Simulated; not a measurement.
**ZrB: 6 runs along one coordinate**

System: ZrB (Fm-3m, 2 atoms in the cell).
Method: Kohn-Sham DFT of a periodic cell, PBEsol, built-in PAW, no spin polarisation.

The 6 runs differ only in the geometry, by an even scaling of the cell at fixed fractional positions. The structure derives from an entry of the Crystallography Open Database.

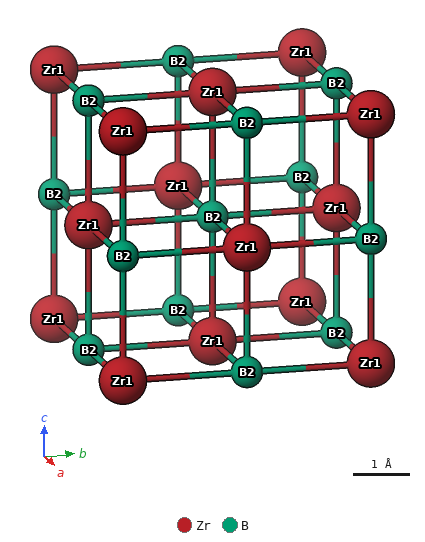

Figure 1. The structure of run 4 (ball-and-stick view of the cell 4 times as large as that of the calculation, set on its symmetry axes, seen slightly off an axis; atoms are numbered from 1 in the order of the input).

**Input of run 4**
```yaml
crystal:
  lattice:
    - [0.0, 2.325, 2.325]
    - [2.325, 0.0, 2.325]
    - [2.325, 2.325, 0.0]
  atoms:
    - { symbol: Zr, position: [0.0, 0.0, 0.0] }
    - { symbol: B, position: [0.5, 0.5, 0.5] }
hamiltonian:
  xc: pbesol
  pseudopotentials: { kind: paw }
kpoints:
  mp_grid: { grid: [10, 10, 10] }
scf:
  occupations: { method: fermi_dirac, width: 0.05 }
output:
  forces: true
  stress: true
  eigenvalues: true
```

Command:
```bash
dft run input.yaml --threads 2 --pin off --max-ram 5632MiB --backend cpu --events-out ev --progress --plain --runs-dir out
```

Run 5 differs from it as follows:
```diff
-    - [0.0, 2.325, 2.325]
-    - [2.325, 0.0, 2.325]
-    - [2.325, 2.325, 0.0]
+    - [0.0, 2.3403977997, 2.3403977997]
+    - [2.3403977997, 0.0, 2.3403977997]
+    - [2.3403977997, 2.3403977997, 0.0]
```

**Results, with one run withheld**

| run | volume per atom (Å³) | free energy per atom, from the lowest run given (meV) | pressure (GPa) |
| --- | --- | --- | --- |
| 1 | 11.814 | 255.00 | 47.95 |
| 2 | 12.065 | 185.15 | 41.17 |
| 3 | 12.317 | 125.52 | 34.92 |
| 4 | 12.568 | 75.30 | 29.18 |
| 5 | 12.819 | ? | ? |
| 6 | 13.071 | 0.00 | 19.11 |

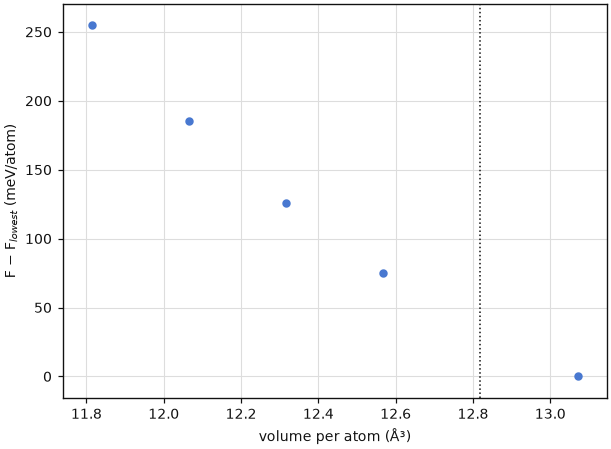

Figure 2. Free energy per atom of the runs given; the dotted line marks run 5.

Fit the runs given and predict run 5.

A cubic polynomial in V^(−2/3) (the Birch–Murnaghan form), fitted to the 5 runs given, misses them by at most 0.07 meV per atom. With x = V^(−2/3) − 0.18712 Å⁻², it reads F = 117.42 + 21022 x + 5.7917e+05 x² − 2.9937e+05 x³ (meV per atom). At run 5 it gives 33.80 meV per atom, and the run itself gives 33.70. The slope of the fit gives a pressure −dF/dV of 23.93 GPa there, and the run prints 23.93 GPa. The fit has no minimum inside this range.

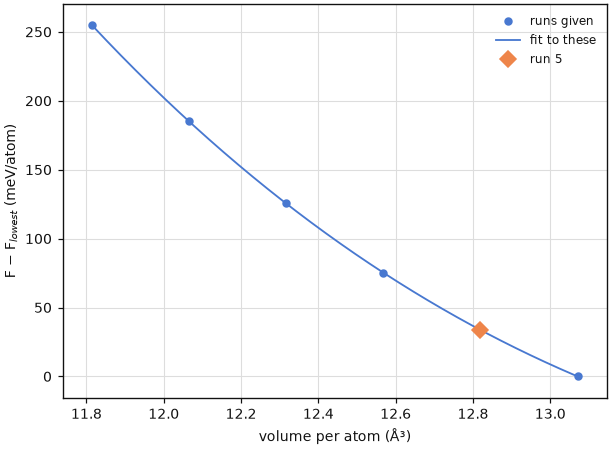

Figure 3. The fit and the withheld run.

**Output, shortened to warnings, some set-up lines, iterations and results (run 5)**
```
Basis set: ecut = 420 eV, 531 PW (Γ), exchange–correlation on 48×48×48 points (8 copies of the dense FFT grid, shifted against one another)
Symmetry: 48 space group operations
k-points: 47 of 1000
Initial density: superposition of atomic densities (neutral atoms: chi_scale 0, normalization atom), corrected by the library's trained network
[...]
SCF iter   1: F=—  HF=-4281.902922 eV  |F-HF|=—  |Δ(HF+E_count)|=         —  Δρ=6.22e-3  dr2=1.19e-2  ethr=1.77e-3  ⟨swp⟩=5.1  Hψ=2834  notcnv=0
SCF iter   2: F=—  HF=-4281.899882 eV  |F-HF|=—  |Δ(HF+E_count)|=   3.04e-3  Δρ=3.38e-3  dr2=3.31e-3  ethr=7.92e-5  ⟨swp⟩=1.3  Hψ=955  notcnv=0
SCF iter   3: F=—  HF=-4281.898824 eV  |F-HF|=—  |Δ(HF+E_count)|=   1.06e-3  Δρ=6.80e-4  dr2=1.79e-4  ethr=2.21e-5  ⟨swp⟩=2.3  Hψ=733  notcnv=0
SCF iter   4: F=—  HF=-4281.898773 eV  |F-HF|=—  |Δ(HF+E_count)|=   5.03e-5  Δρ=1.54e-4  dr2=6.54e-6  ethr=1.20e-6  ⟨swp⟩=2.1  Hψ=717  notcnv=0
SCF iter   5: F=—  HF=-4281.898773 eV  |F-HF|=—  |Δ(HF+E_count)|=   3.70e-7  Δρ=2.57e-5  dr2=9.39e-8  ethr=4.36e-8  ⟨swp⟩=2.4  Hψ=818  notcnv=0
SCF iter   6: F=-4281.898773 eV  HF=-4281.898773 eV  |F-HF|=9.12e-10  |Δ(HF+E_count)|=   1.64e-8  Δρ=3.35e-6  dr2=1.59e-9  ethr=6.26e-10  ⟨swp⟩=2.9  Hψ=1999  notcnv=0
SCF 1 converged in 6 iterations: F = -4281.898773 eV  dr2 = 1.59e-9
SCF converged after 6 iterations
Free energy (F): -4281.898773 eV
Harris-Foulkes:  -4281.898773 eV  (|F-HF|=9.12e-10)
Internal energy: -4281.890179 eV  (E = F + TS)
E sigma→0 (E₀):  -4281.894476 eV
Entropy (-TS):   -0.008593 eV (-4.297 meV/atom)
Fermi energy:    14.124212 eV
--- Per-component energies (eV) ---
  E_band       = -48.173021
  E_kinetic    = 386.829044
  E_local      = -572.352173  (includes V_loc(G=0)·N_el)
  E_nonlocal   = 94.176134
  E_hartree    = 179.751412
  E_xc         = -195.017592
  E_vxc        = -231.830417  (∫ρ·V_xc dr)
  E_paw        = -2975.776070  (= ΣΔE_a)
  E_vpaw       = -84.497669  (= ΣTr[D̂ρ^β])
  E_aug_tail   = 0.000018  (compensation charges beyond the density's cutoff)
  E_ewald      = -1199.681382
  E_core_change = 0.180431  (= ΣΔE_core)
  E_smearing   = -0.008593  (= −TS)
  E_closure    = 0.000000  (closes the sum)
  Σ components = -4281.898773   (vs F -4281.898773, Δ=0.00e0)
--- Forces (eV/Å), atoms counted from 1 ---
  atom   1  Zr    -0.00000000     0.00000000    -0.00000000
  atom   2  B      0.00000000    -0.00000000     0.00000000
  max |Σ_I F_I| component: 1.97e-31 eV/Å
--- Stress (GPa, compression-positive) ---
       23.925991       0.000000      -0.000000
       -0.000000      23.925991       0.000000
       -0.000000       0.000000      23.925991
  P = ⅓ Tr σ = 23.9260 GPa (239.260 kbar)
```
